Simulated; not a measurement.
**Ca: single-point calculation**

The run: single-point calculation of Ca (I4/mmm, 1 atom in the cell). Method and program: DFT, PBEsol, plane waves, PAW, no spin polarisation.

The structure derives from a Materials Project entry. Figures and captions count atoms from 1; the log counts them from 0 in places.

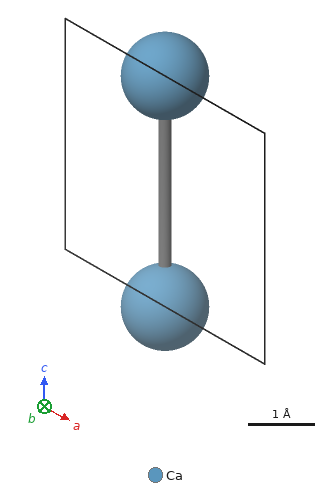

*The input geometry (ball-and-stick view of the cell of the calculation, along the b axis; atoms are numbered from 1 in the order of the input).*

Near neighbours in the crystal (not all of them lie inside the picture): Ca has 8 Ca at 3.74 Å.

Results in brief

| quantity | value |
| --- | --- |
| outcome | converged |
| space group (tolerance 0.01 Å) | I4/mmm (139) |
| electrons treated | 10 |
| free energy | −1793.7142 eV |
| Fermi energy | 5.247 eV |
| pressure | −0.03 GPa |
| largest force (length of the vector) | under 0.001 eV/Å |
| hardware | 1 thread of Intel Xeon (Sapphire Rapids), 64 GiB of memory available, shared host |
| wall time | 3.1 min |
| peak memory | 1.7 GiB |

Settings chosen away from the usual ones: scf.eigensolver.kind = "davidson", basis.precision = "f64", scf.occupations.method = "fermi_dirac", scf.occupations.width = 0.01. Warnings of the run: the optical spectrum is taken on partly filled bands.

Input file
```yaml
crystal:
  lattice:
    - [-2.16478280345, 2.16478280345, 2.15625359474]
    - [2.16478280345, -2.16478280345, 2.15625359474]
    - [2.16478280345, 2.16478280345, -2.15625359474]
  atoms:
    - { symbol: Ca, position: [0.5, 0.5, 0.0] }
kpoints:
  mp_grid: { grid: [12, 12, 12] }
scf:
  occupations: { method: fermi_dirac, width: 0.01 }
  eigensolver: { kind: davidson }
hamiltonian:
  xc: pbesol
  pseudopotentials: { kind: paw }
output:
  forces: true
  stress: true
  eigenvalues: true
  eigenstates:
    nscf_kmesh: { grid: [20, 20, 20] }
    de_dk: true
    e_range: [-14, 14]
  optics:
    e_range: [0, 20]
    de: 0.2
    sigma: 0.1
    bands: { spectra_wanted_up_to: 20 }
    nscf_kmesh: { grid: [20, 20, 20] }
    drude_damping: 0.2
checkpoint:
  write: ck
  write_wavefunctions: false
basis:
  precision: f64
```

Run as:
```bash
dft run input.yaml --threads 1 --pin off --max-ram 3072MiB --backend cpu --events-out ev --progress --plain --runs-dir out
```

The program's output
```
Engine: dft, x86_64-unknown-linux-gnu
Pseudopotentials: kind: paw
Pseudopotential: Ca, paw, valence charge 10, recommended cutoff 420 eV (normal), Ca.paw
Functional definition: PBEsol
  exchange = pbesol_x
  correlation = pbesol_c
Crystal: 1 atoms, lattice volume = 40.419 Å³
Basis set: ecut = 420 eV, 791 PW (Γ), exchange–correlation on 54×54×54 points (8 copies of the dense FFT grid, shifted against one another)
Bands: 9, of which v1, the nominal top of the filled ones, is band 5 counted from 1 (4 counted from 0)
Symmetry: 16 space group operations
Space group: I4/mmm (ITA 139), of the structure as read, at distance tolerance 3.4e-5 Å
k-points: 163 of 1728
Non-local potential: Ca, projectors of the file, l = 0: 3, l = 1: 2, l = 2: 2
PAW form: soft (Blöchl's): semilocal exchange-correlation on the pseudo side does not see the compensation charge
PAW frozen core: Ca, regenerated for the run's functional, and the local potential with it (the file was generated under x = pbe(κ = 0.804, μ = 0.2195149727645171), c = pbe(β = 0.06672455060314922))
PAW one-centre angular grid: Ca, 110 points (default); XC on 64 Gauss nodes
Initial density: superposition of atomic densities (neutral atoms: chi_scale 0, normalization atom), corrected by the library's trained network
Initial wavefunctions: pseudopotential atomic-orbital guess
Functional: x = pbesol(κ = 0.804, μ = 0.12345679012345678), c = pbesol(β = 0.046)
SCF iter   1: F=—  HF=-1793.714605 eV  |F-HF|=—  |Δ(HF+E_count)|=         —  Δρ=2.27e-3  dr2=1.69e-3  ethr=1.77e-3  ⟨swp⟩=10.4  Hψ=9107  notcnv=0
preconditioner: auto → Kerker (q_TF=auto, 2.162 Å⁻¹)  [metal: Δε(μ)=0.001 eV  Ē_g=3.656 eV  σ=0.010 eV  W_gap=0.02  n_scr=12 (ndim 8)  ℏωp=8.3 eV  f_vac=0.000  D(μ)=2.85/eV (n_scr^D=42)]
SCF iter   2: F=—  HF=-1793.714302 eV  |F-HF|=—  |Δ(HF+E_count)|=   3.03e-4  Δρ=1.12e-3  dr2=4.13e-4  ethr=1.69e-5  ⟨swp⟩=4.4  Hψ=4701  notcnv=0  defer=29
iter 3 solved again at ethr=6.63e-8 eV; its pass at ethr=4.13e-6 eV (dr2=6.63e-6 eV) is discarded
SCF iter   3: F=—  HF=-1793.714211 eV  |F-HF|=—  |Δ(HF+E_count)|=   9.13e-5  Δρ=1.90e-4  dr2=6.64e-6  ethr=6.63e-8  ⟨swp⟩=2.7  Hψ=7077  notcnv=0  defer=6
SCF iter   4: F=—  HF=-1793.714213 eV  |F-HF|=—  |Δ(HF+E_count)|=   2.35e-6  Δρ=6.04e-5  dr2=1.18e-6  ethr=6.63e-8  ⟨swp⟩=3.1  Hψ=2946  notcnv=0  defer=5
SCF iter   5: F=—  HF=-1793.714212 eV  |F-HF|=—  |Δ(HF+E_count)|=   5.15e-7  Δρ=8.61e-6  dr2=3.49e-8  ethr=1.18e-8  ⟨swp⟩=3.2  Hψ=3161  notcnv=0  defer=3
SCF iter   6: F=—  HF=-1793.714212 eV  |F-HF|=—  |Δ(HF+E_count)|=   1.03e-8  Δρ=2.06e-6  dr2=1.29e-9  ethr=3.49e-10  ⟨swp⟩=4.0  Hψ=2652  notcnv=0  defer=2
SCF iter   7: F=—  HF=-1793.714212 eV  |F-HF|=—  |Δ(HF+E_count)|=  2.85e-10  Δρ=3.34e-7  dr2=4.55e-11  ethr=1.29e-11  ⟨swp⟩=3.8  Hψ=3287  notcnv=0  defer=1
SCF iter   8: F=-1793.714212 eV  HF=-1793.714212 eV  |F-HF|=1.59e-12  |Δ(HF+E_count)|=  4.55e-12  Δρ=7.60e-8  dr2=1.75e-12  ethr=1.00e-12  ⟨swp⟩=2.8  Hψ=2460  notcnv=0
SCF 1 converged in 8 iterations: F = -1793.714212 eV  dr2 = 1.75e-12
  Residual-converged pass: ⟨swp⟩=4.9  Hψ=3978  notcnv=0  max |occ|·‖R‖ = 9.8e-9 eV (tolerance 1.0e-8 eV)  dr2=1.58e-12  dr2_onsite=3.45e-13  max |Δocc| = 5.3e-10
  greatest PAW one-centre occupation: 0.996 electrons in one spin orbital (limit 2), on the Ca atom at site 0 (counted from 0), in its partial waves of l = 0
```

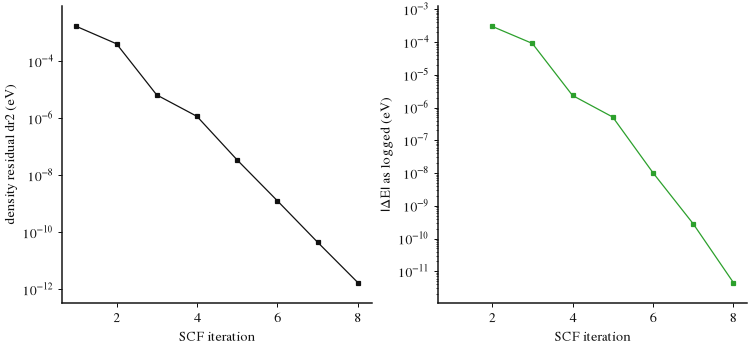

*Convergence of the self-consistent field: density residual dr2 and size of the energy change against the SCF iteration.*

The residual falls at every step.

```
NSCF: frozen V_eff on 641 k-points
Optics k sum: 0 of 641 k-points
Optics k sum: 33 of 641 k-points
Optics k sum: 65 of 641 k-points
Optics k sum: 97 of 641 k-points
Optics k sum: 129 of 641 k-points
Optics k sum: 161 of 641 k-points
Optics k sum: 193 of 641 k-points
Optics k sum: 225 of 641 k-points
Optics k sum: 257 of 641 k-points
Optics k sum: 289 of 641 k-points
Optics k sum: 321 of 641 k-points
Optics k sum: 353 of 641 k-points
Optics k sum: 385 of 641 k-points
Optics k sum: 417 of 641 k-points
Optics k sum: 449 of 641 k-points
Optics k sum: 481 of 641 k-points
Optics k sum: 513 of 641 k-points
Optics k sum: 545 of 641 k-points
Optics k sum: 577 of 641 k-points
Optics k sum: 609 of 641 k-points
Optics k sum: 641 of 641 k-points
Optics k sum: 0 of 641 k-points
Optics k sum: 33 of 641 k-points
Optics k sum: 65 of 641 k-points
Optics k sum: 97 of 641 k-points
Optics k sum: 129 of 641 k-points
Optics k sum: 161 of 641 k-points
Optics k sum: 193 of 641 k-points
Optics k sum: 225 of 641 k-points
Optics k sum: 257 of 641 k-points
Optics k sum: 289 of 641 k-points
Optics k sum: 321 of 641 k-points
Optics k sum: 353 of 641 k-points
Optics k sum: 385 of 641 k-points
Optics k sum: 417 of 641 k-points
Optics k sum: 449 of 641 k-points
Optics k sum: 481 of 641 k-points
Optics k sum: 513 of 641 k-points
Optics k sum: 545 of 641 k-points
Optics k sum: 577 of 641 k-points
Optics k sum: 609 of 641 k-points
Optics k sum: 641 of 641 k-points
Optics k sum: 0 of 641 k-points
Optics k sum: 33 of 641 k-points
Optics k sum: 65 of 641 k-points
Optics k sum: 97 of 641 k-points
Optics k sum: 129 of 641 k-points
Optics k sum: 161 of 641 k-points
Optics k sum: 193 of 641 k-points
Optics k sum: 225 of 641 k-points
Optics k sum: 257 of 641 k-points
Optics k sum: 289 of 641 k-points
Optics k sum: 321 of 641 k-points
Optics k sum: 353 of 641 k-points
Optics k sum: 385 of 641 k-points
Optics k sum: 417 of 641 k-points
Optics k sum: 449 of 641 k-points
Optics k sum: 481 of 641 k-points
Optics k sum: 513 of 641 k-points
Optics k sum: 545 of 641 k-points
Optics k sum: 577 of 641 k-points
Optics k sum: 609 of 641 k-points
Optics k sum: 641 of 641 k-points
Optics k sum: 0 of 641 k-points
Optics k sum: 33 of 641 k-points
Optics k sum: 65 of 641 k-points
Optics k sum: 97 of 641 k-points
Optics k sum: 129 of 641 k-points
Optics k sum: 161 of 641 k-points
Optics k sum: 193 of 641 k-points
Optics k sum: 225 of 641 k-points
Optics k sum: 257 of 641 k-points
Optics k sum: 289 of 641 k-points
Optics k sum: 321 of 641 k-points
Optics k sum: 353 of 641 k-points
Optics k sum: 385 of 641 k-points
Optics k sum: 417 of 641 k-points
Optics k sum: 449 of 641 k-points
Optics k sum: 481 of 641 k-points
Optics k sum: 513 of 641 k-points
Optics k sum: 545 of 641 k-points
Optics k sum: 577 of 641 k-points
Optics k sum: 609 of 641 k-points
Optics k sum: 641 of 641 k-points
NSCF: frozen V_eff on 641 k-points
output.optics: what the bands over the 24 summed would add to eps1, eps2 and the energy-loss function is held between a lower and an upper bound (5 Lanczos steps). eps1, eps2 and their loss function (loss_summed_bands) are given on every row as the summed bands alone make them. Along an axis, on a row where the two bounds hold the loss function to about 1 % of the greater of itself and 0.5 % of |1/eps|, its cell (loss_completed) is given, with the completed eps1 and eps2 that it is formed of (a cell that is left empty reads nan in the table and null in the record). The two bounds hold it so along every axis on all 100 rows up to 20.000 eV. The run works to bound the rows up to 20.000 eV and no higher ones: a peak of the loss function over that energy may be left empty with no warning. To have the run work for it, set output.optics.bands.spectra_wanted_up_to to a higher energy. perfect_screening_sum, loss_f_sum_n_eff and, beside carriers, perfect_screening_limit are those of loss_summed_bands: over the bounded function the two sums would run over rows that are not all bounded, and lack what the bands left out lay past the top of the energy grid. Bounded is said of the bands left out alone, which are those that the basis at basis.ecutwfc holds: it says nothing of that cutoff, of the k-point mesh, of what the sum inside its cells errs by (eps2_relative_error), of the factors of all_electron_strengths, nor of how far the SCF is converged. The bands left out are taken at the k-points, and what their mean over the points' cells stands off that by is in neither bound: the run's estimate of it, which the test of a row counts in, is 0.02 % of |eps| at the most among the values given; where the mean stood off by over 0.5 % the points' spread read 0.1 to 3 times that
SCF converged after 8 iterations
Free energy (F): -1793.714212 eV
Harris-Foulkes:  -1793.714212 eV  (|F-HF|=1.59e-12)
Internal energy: -1793.713352 eV  (E = F + TS)
E sigma→0 (E₀):  -1793.713782 eV
Entropy (-TS):   -0.000861 eV (-0.861 meV/atom)
Fermi energy:    5.246548 eV
--- Per-component energies (eV) ---
  E_band       = -171.102310
  E_kinetic    = 275.632795
  E_local      = -835.981615  (includes V_loc(G=0)·N_el)
  E_nonlocal   = 64.741719
  E_hartree    = 278.817634
  E_xc         = -134.333663
  E_vxc        = -168.314641  (∫ρ·V_xc dr)
  E_paw        = -836.728348  (= ΣΔE_a)
  E_vpaw       = -64.815870  (= ΣTr[D̂ρ^β])
  E_aug_tail   = -0.000006  (compensation charges beyond the density's cutoff)
  E_ewald      = -605.980664
  E_core_change = 0.118794  (= ΣΔE_core)
  E_smearing   = -0.000861  (= −TS)
  E_closure    = 0.000000  (closes the sum)
  Σ components = -1793.714212   (vs F -1793.714212, Δ=0.00e0)
--- Forces (eV/Å), atoms counted from 1 ---
  atom   1  Ca     0.00000000     0.00000000     0.00000000
  max |Σ_I F_I| component: 4.38e-29 eV/Å
--- Stress (GPa, compression-positive) ---
       -0.018124      -0.000000      -0.000000
       -0.000000      -0.018124       0.000000
       -0.000000      -0.000000      -0.067317
  P = ⅓ Tr σ = -0.0345 GPa (-0.345 kbar)
--- Band table (eV; the first three rows and the last of 163) ---
  k-point 0: bands = ["-36.5589", "-17.5463", "-17.5450", "-17.5450", "1.0741", "7.5606", "7.5791", "7.5791", "8.6756"]
  k-point 1: bands = ["-36.5577", "-17.5564", "-17.5500", "-17.5450", "1.2041", "7.4975", "7.5091", "7.6791", "8.5783"]
  k-point 2: bands = ["-36.5543", "-17.5875", "-17.5602", "-17.5449", "1.5842", "7.2672", "7.2883", "7.9713", "8.4551"]
  k-point 162: bands = ["-36.5263", "-17.6650", "-17.6650", "-17.6649", "5.2233", "5.2312", "9.2842", "9.2842", "9.3505"]
--- Fermi surface from the table of eigenstates, both spin states counted (twice the sheets' area in a run without spin) ---
  How far the three rows differ hints at the mesh's error and does not bound it.
  reading                E - E_F (eV)   area (Å⁻²)  resistivity times mean free path along x, y, z (Ω·m²), under one mean free path over the surface
  by tetrahedra                0.0217       15.863  1.9236e-15  1.9236e-15  1.9345e-15
  by the states' slopes       -0.0004       19.269  1.5559e-15  1.5559e-15  1.6517e-15
  on every second point        0.0332        4.413  6.9111e-15  6.9111e-15  6.9626e-15
```
